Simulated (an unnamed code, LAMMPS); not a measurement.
**Liquid 1,4-dioxane at 320 K (126 atoms) in motion**

How do the atoms of liquid 1,4-dioxane at 320 K (126 atoms) move, and what local order do they keep?

Calculated with the unnamed code; Kohn-Sham DFT, PBE+D4, PAW (set soft_2), plane waves.

## 1. The starting structure

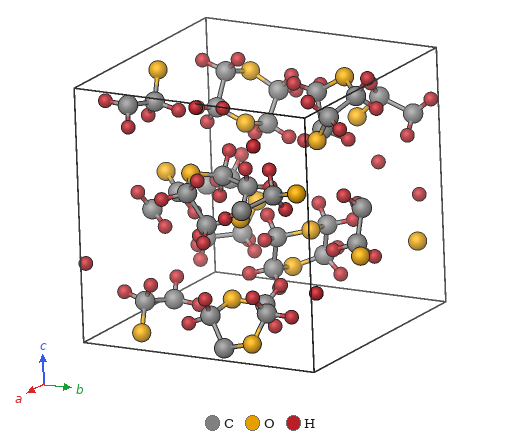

The cell as given, slightly off an axis (carbon grey, oxygen orange, hydrogen red). Bonds to atoms that aren't drawn are left out. Some periodic images of atoms are drawn too.

The cell holds 126 atoms: 36 C, 18 O and 72 H. Cell: a = 10.853 Å, b = 10.853 Å, c = 10.853 Å, α = 90.0°, β = 90.0°, γ = 90.0°. 9 1,4-dioxane placed at random, at 1.03 g/cm³; overlaps pushed apart, then 10 ps at 470 K with MMFF94 bonds, angles, torsions, charges and radii (Halgren, J. Comput. Chem. 17, 490 (1996)) in harmonic and 12-6 forms. Snapshot after 20 ps at 320 K and fixed volume.

Limits known from the start: The network of contacts between molecules at the start is that of the classical potential that made the cell. The density was typed from a rule of thumb and may lie off the real one at this temperature. Sampling is at Γ alone, for a cell whose shortest periodic width is 11 Å.

## 2. Making the structure

A classical potential makes the cell.

This step: classical MD, MMFF94 bonds, angles, torsions, charges and radii (Halgren, J. Comput. Chem. 17, 490 (1996)) in harmonic and 12-6 forms (LAMMPS 22 Jul 2025 - Update 4).

The input, in.lmp:

```
# liquid 1,4-dioxane
units real
atom_style full
boundary p p p
bond_style harmonic
angle_style harmonic
dihedral_style opls
improper_style harmonic
special_bonds lj 0 0 0.5 coul 0 0 0.75
read_data data.lmp
neigh_modify delay 0 every 1 check yes one 4000
comm_modify cutoff 12.0
timestep 0.5
thermo_style custom step time temp pe press density
thermo_modify norm yes
# push overlapping molecules apart
pair_style soft 2.6
pair_coeff * * 0.0
variable a equal ramp(1,60)
fix ad all adapt 1 pair soft a * * v_a
velocity all create 470 254684 mom yes dist gaussian
fix lim all nve/limit 0.03
fix lan all langevin 470 470 50 254685 zero yes
thermo 1000
run 3000 post no
unfix ad
pair_style lj/cut/coul/long 9.0
pair_modify mix arithmetic tail yes
pair_coeff 1 1 0.0678 3.3680   # C
pair_coeff 2 2 0.0763 3.0430   # O
pair_coeff 3 3 0.0216 2.5400   # H
kspace_style pppm 1.0e-4
thermo 100
minimize 1e-5 1e-3 300 3000
# [... 15 lines left out ...]
compute msd all msd com yes
thermo 5000
fix md all nvt temp 320 320 100
run 20000 post no
print "== T320: mean square displacement over the hold $(c_msd[4]:%.2f) A^2"
unfix md
uncompute msd
write_dump all custom T320.dump id type xs ys zs modify sort id
```

Command:

```
> lmp -in in.lmp -log none -nocite
```

Numbers of over 12 decimals in the logs are rounded to 6 here.

What it wrote:

```text
LAMMPS (22 Jul 2025 - Update 4)
Reading data file ...
  orthogonal box = (0 0 0) to (10.85309 10.85309 10.85309)
  126 atoms
  orthogonal box = (0 0 0) to (10.85309 10.85309 10.85309)
  126 bonds
  234 angles
  270 dihedrals
   Step          Time           Temp          PotEng         Press         Density
         0   0              470            0.99336837    -9320.297       1.0299991
      1000   500            427.60156      2.1268941      34671.649      1.0299991
      2000   1000           429.26388      2.1669922      22215.098      1.0299991
      3000   1500           485.89551      1.9528318      29826.757      1.0299991
PPPM initialization ...
  G vector (1/distance) = 0.27166686
  grid = 5 5 5
  estimated relative force accuracy = 5.0397366e-05
   Step          Time           Temp          PotEng         Press         Density
[... 14 lines left out ...]
      2000   1000           480.8659       4.4824677      8578.4697      1.0299991
   Step          Time           Temp          PotEng         Press         Density
      2000   1000           480.8659       4.4824677      8578.4697      1.0299991
[... 5 lines left out ...]
   Step          Time           Temp          PotEng         Press         Density
[... 4 lines left out ...]
   Step          Time           Temp          PotEng         Press         Density
[... 2 lines left out ...]
     25000   24000          330.78704      3.8680004      6989.5632      1.0299991
     30000   29000          311.81019      3.7475003     -2347.879       1.0299991
     35000   34000          289.86953      3.9183742      20188.065      1.0299991
     37000   36000          310.95019      3.9571329      4130.9017      1.0299991
== T320: mean square displacement over the hold 6.24 A^2
```

The input also reads data.lmp (atoms, bonds and types; not printed here).

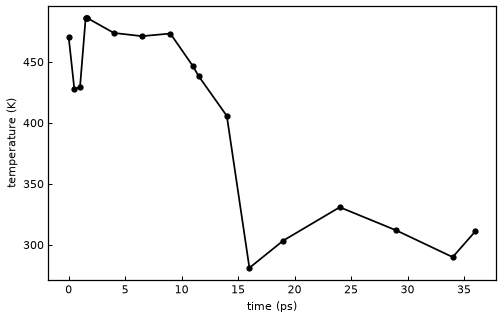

Temperature, plotted against time.

## 3. Single point at the start

The forces at the start show how far the geometry lies from a minimum of this functional.

The input, input.yaml:

```yaml
crystal:
  lattice:
    - [10.85309, 0.0, 0.0]
    - [0.0, 10.85309, 0.0]
    - [0.0, 0.0, 10.85309]
  atoms:
    - { symbol: C, position: [0.83358, 0.37758, 0.58502] }
    - { symbol: C, position: [0.81031, 0.44497, 0.46104] }
    - { symbol: O, position: [0.74244, 0.55222, 0.47969] }
    - { symbol: C, position: [0.65682, 0.53922, 0.58188] }
    - { symbol: C, position: [0.61301, 0.40741, 0.59597] }
    - { symbol: O, position: [0.71153, 0.32542, 0.62372] }
    - { symbol: H, position: [0.86787, 0.4447, 0.65112] }
    - { symbol: H, position: [0.90009, 0.30395, 0.57026] }
    - { symbol: H, position: [0.76127, 0.38119, 0.3983] }
    - { symbol: H, position: [0.89423, 0.47634, 0.41807] }
    - { symbol: H, position: [0.57976, 0.59339, 0.56422] }
    - { symbol: H, position: [0.70329, 0.5597, 0.66662] }
    - { symbol: H, position: [0.57548, 0.36859, 0.50325] }
    - { symbol: H, position: [0.55239, 0.40327, 0.67794] }
    - { symbol: C, position: [0.09102, 0.1326, 0.40778] }
    - { symbol: C, position: [0.04778, 0.00449, 0.35744] }
    - { symbol: O, position: [0.14234, 0.97026, 0.27467] }
    - { symbol: C, position: [0.17596, 0.06805, 0.19222] }
    - { symbol: C, position: [0.10054, 0.18308, 0.20182] }
    - { symbol: O, position: [0.06649, 0.23338, 0.32544] }
    - { symbol: H, position: [0.18654, 0.13059, 0.42831] }
    - { symbol: H, position: [0.03716, 0.15451, 0.48998] }
    - { symbol: H, position: [0.964, 0.00136, 0.30098] }
    - { symbol: H, position: [0.04658, 0.92906, 0.4273] }
    - { symbol: H, position: [0.16063, 0.03128, 0.09714] }
    - { symbol: H, position: [0.27316, 0.088, 0.19357] }
    - { symbol: H, position: [0.0189, 0.16184, 0.15066] }
    - { symbol: H, position: [0.14019, 0.25659, 0.15127] }
    - { symbol: C, position: [0.23316, 0.63225, 0.3242] }
    - { symbol: C, position: [0.20481, 0.59799, 0.19371] }
    - { symbol: O, position: [0.25799, 0.48986, 0.15064] }
    - { symbol: C, position: [0.38504, 0.4795, 0.17752] }
    [... 88 atom lines left out ...]
    - { symbol: H, position: [0.88902, 0.67978, 0.22461] }
    - { symbol: H, position: [0.81334, 0.8015, 0.14199] }
    - { symbol: H, position: [0.9858, 0.51809, 0.98085] }
    - { symbol: H, position: [0.82792, 0.54377, 0.93754] }
    - { symbol: H, position: [0.91416, 0.4865, 0.20292] }
    - { symbol: H, position: [0.8587, 0.37857, 0.08093] }
kpoints:
  mp_grid: { grid: [1, 1, 1] }
hamiltonian:
  xc: pbe
  dispersion: d4
scf:
  occupations: { method: fixed }
output:
  forces: true
  stress: true
```

Command:

```
> dft run input.yaml --threads 4 --pin off --max-ram 8192MiB --backend cpu --events-out ev --progress --plain --runs-dir out
```

What it wrote:

```text
Engine: dft, aarch64-unknown-linux-gnu
Pseudopotentials: kind: paw
Pseudopotential: C, paw, valence charge 4, recommended cutoff 420 eV (normal), C.paw
Pseudopotential: O, paw, valence charge 6, recommended cutoff 420 eV (normal), O.paw
Pseudopotential: H, paw, valence charge 1, recommended cutoff 420 eV (normal), H.paw
Functional definition: PBE
  parameter kappa = 0.804
  parameter beta = 0.066725
  exchange = pbe_x(kappa = kappa, mu = beta*pi^2/3)
  correlation = pbe_c(beta = beta)
Crystal: 126 atoms, lattice volume = 1278.381 Å³
Basis set: ecut = 420 eV, 24885 PW (Γ), exchange–correlation on 150×150×150 points (8 copies of the dense FFT grid, shifted against one another)
Bands: 288, of which v1, the nominal top of the filled ones, is band 162 counted from 1 (161 counted from 0)
Symmetry: 1 space group operations
Space group: P1 (ITA 1), of the structure as read, at distance tolerance 1.1e-4 Å
k-points: 1
Non-local potential: C, projectors of the file, l = 0: 2, l = 1: 2, l = 2: 1
Non-local potential: O, projectors of the file, l = 0: 2, l = 1: 2, l = 2: 1
Non-local potential: H, projectors of the file, l = 0: 2, l = 1: 1
PAW form: soft (Blöchl's): semilocal exchange-correlation on the pseudo side does not see the compensation charge
PAW one-centre angular grid: C, 110 points (default); XC on 64 Gauss nodes
PAW one-centre angular grid: O, 110 points (default); XC on 64 Gauss nodes
PAW one-centre angular grid: H, 110 points (default); XC on 64 Gauss nodes
Initial density: superposition of atomic densities (neutral atoms: chi_scale 0, normalization atom), corrected by the library's trained network
Initial wavefunctions: pseudopotential atomic-orbital guess
Functional: x = pbe(κ = 0.804, μ = 0.219515), c = pbe(β = 0.066725)
SCF iter   1: F=—  HF=-20384.044747 eV  |F-HF|=—  |Δ(HF+E_count)|=         —  Δρ=8.02e-3  dr2=9.77e-1  ethr=1.77e-3  ⟨swp⟩=5.0  Hψ=900  notcnv=0  defer=124
preconditioner: auto → Resta (q_TF=auto, 2.170 Å⁻¹)  ε∞=2.3  [insulator: Δε(μ)=4.556 eV  Ē_g=16.382 eV  n_scr=250 (ndim 8)  ℏωp=18.6 eV  f_vac=0.257  ε∞_Penn≈2.3]
SCF iter   2: F=—  HF=-20383.852815 eV  |F-HF|=—  |Δ(HF+E_count)|=   1.92e-1  Δρ=4.22e-3  dr2=1.54e-1  ethr=3.02e-4  ⟨swp⟩=2.0  Hψ=392  notcnv=0  defer=124
SCF iter   3: F=—  HF=-20383.854363 eV  |F-HF|=—  |Δ(HF+E_count)|=   1.55e-3  Δρ=1.70e-3  dr2=4.21e-2  ethr=4.75e-5  ⟨swp⟩=2.0  Hψ=316  notcnv=0  defer=44
automatic band count: iteration 3 solves 208 bands in place of 288: the levels show a gap, and the empty bands left out lie too high to hold charge; the band table lists the bands solved (type scf.n_extra_bands for more)
SCF iter   4: F=—  HF=-20383.863668 eV  |F-HF|=—  |Δ(HF+E_count)|=   9.31e-3  Δρ=4.27e-4  dr2=3.45e-3  ethr=1.30e-5  ⟨swp⟩=3.0  Hψ=271  notcnv=0  defer=44
SCF iter   5: F=—  HF=-20383.864899 eV  |F-HF|=—  |Δ(HF+E_count)|=   1.23e-3  Δρ=1.94e-4  dr2=4.44e-4  ethr=1.06e-6  ⟨swp⟩=2.0  Hψ=318  notcnv=0  defer=44
SCF iter   6: F=—  HF=-20383.865004 eV  |F-HF|=—  |Δ(HF+E_count)|=   1.04e-4  Δρ=1.28e-4  dr2=1.65e-4  ethr=1.37e-7  ⟨swp⟩=2.0  Hψ=332  notcnv=0  defer=44
SCF iter   7: F=—  HF=-20383.864945 eV  |F-HF|=—  |Δ(HF+E_count)|=   5.82e-5  Δρ=2.04e-5  dr2=4.55e-6  ethr=5.09e-8  ⟨swp⟩=2.0  Hψ=332  notcnv=0  defer=44
SCF iter   8: F=—  HF=-20383.863543 eV  |F-HF|=—  |Δ(HF+E_count)|=   1.40e-3  Δρ=8.75e-6  dr2=8.63e-7  ethr=1.41e-9  ⟨swp⟩=2.0  Hψ=372  notcnv=0  defer=43
SCF iter   9: F=—  HF=-20383.863542 eV  |F-HF|=—  |Δ(HF+E_count)|=   1.38e-7  Δρ=3.20e-6  dr2=1.17e-7  ethr=2.66e-10  ⟨swp⟩=2.0  Hψ=330  notcnv=0  defer=43
SCF iter  10: F=-20383.863542 eV  HF=-20383.863542 eV  |F-HF|=2.57e-9  |Δ(HF+E_count)|=   8.22e-9  Δρ=9.19e-7  dr2=1.17e-8  ethr=3.09e-11  ⟨swp⟩=4.0  Hψ=632  notcnv=0
SCF 1 converged in 10 iterations: F = -20383.863542 eV  dr2 = 1.17e-8
  greatest PAW one-centre occupation: 0.864 electrons in one spin orbital (limit 2), on the O atom at site 19 (counted from 0), in its partial waves of l = 0
SCF converged after 10 iterations
Free energy (F): -20383.863542 eV
Harris-Foulkes:  -20383.863542 eV  (|F-HF|=2.57e-9)
Internal energy: -20383.863542 eV  (E = F + TS)
E sigma→0 (E₀):  -20383.863542 eV
Fermi energy:    -0.365315 eV
--- Per-component energies (eV) ---
  E_band       = -2596.897301
  E_kinetic    = 7456.801816
  E_local      = -25315.178491  (includes V_loc(G=0)·N_el)
  E_nonlocal   = 1962.836518
  E_hartree    = 9453.934847
  E_xc         = -3704.111122
  E_vxc        = -4668.723351  (∫ρ·V_xc dr)
  E_paw        = -6464.291086  (= ΣΔE_a)
  E_vpaw       = -940.447839  (= ΣTr[D̂ρ^β])
  E_aug_tail   = -0.056221  (compensation charges beyond the density's cutoff)
  E_ewald      = -3768.368400
  E_disp       = -5.431404  (pairwise vdW)
  E_smearing   = -0.000000  (= −TS)
  E_closure    = 0.000000  (closes the sum)
  Σ components = -20383.863542   (vs F -20383.863542, Δ=0.00e0)
--- Forces (eV/Å), atoms counted from 1 ---
  atom   1  C     -1.73576918    -0.02830071    -1.32189414
  atom   2  C      0.20157567    -1.02359876     0.64060094
  atom   3  O     -1.23133836     1.01864241     0.57062878
  atom   4  C      1.15141390    -2.01349142    -0.89798417
  atom   5  C      0.03959624    -0.69933193    -1.14054973
  atom   6  O      2.44722006     0.10991775     0.32015227
  atom   7  H      0.14460750     0.04308554     0.49138849
  atom   8  H     -0.08849180    -0.40290973     0.25098994
  atom   9  H      0.22716774    -0.01817053    -0.06414473
  atom  10  H      0.76262776    -0.20543357    -0.37112788
  atom  11  H     -1.39801761     1.59365209    -0.19699588
  atom  12  H      0.24154457     0.77254244     0.81585271
  atom  13  H     -0.31573199     0.95307281     1.53473341
  atom  14  H     -0.45099564    -0.12354408    -0.75052255
[...]
atom 125  H      0.38790975    -0.51613338    -0.51640101
  atom 126  H     -0.04462803    -0.27470239     0.76440724
  max |Σ_I F_I| component: 9.56e-5 eV/Å
--- Stress (GPa, compression-positive) ---
        1.739079       0.066738      -0.403956
        0.066739       0.966739      -0.279201
       -0.403956      -0.279201       1.552870
  P = ⅓ Tr σ = 1.4196 GPa (14.196 kbar)
```

Elapsed: 10 s, on 4 threads of Arm Neoverse V1, shared host; peak memory 1.3 GiB.

Reading the cycles: dr2 is the Hartree energy of the density residual (eV), the measure of convergence; HF is the Harris–Foulkes estimate of the energy, which meets the free energy F at convergence.

Numbers from this run:

- free energy: -20383.8635 eV
- free energy per atom: -161.7767 eV/atom
- SCF cycles: 10
- pressure: 1.42 GPa
- r.m.s. force component: 0.9457 eV/Å
- longest force: 4.649 eV/Å
- Fermi energy: -0.3653 eV

The r.m.s. force component of 0.95 eV/Å and the pressure of 1.4 GPa set the starting point.

Length of the force by element:

```csv
element,coordination,atoms,mean length of the force (eV/Å),spread,least,most
C,all,36,2.02,0.987,0.514,4.65
H,all,72,1.05,0.639,0.237,3.26
O,all,18,1.45,0.746,0.463,3.44
```

(Part 1 of 2 ends here.)

[Logs are printed without paths, hosts, clocks, repeated set-up lines and the standing remarks that a program may print on its own settings, such as how far it seeks lower states.]

[Hosts, paths, dates, database ids (printed as entryN), source tags and the programs' standing remarks are cut or masked in the printed files.]

[The MMFF94 radii named for the starting cell were scaled by 0.96; in molecules described by MMFF94, hydrogen bound to N, O or S took a small fixed 12-6 site in their place.]
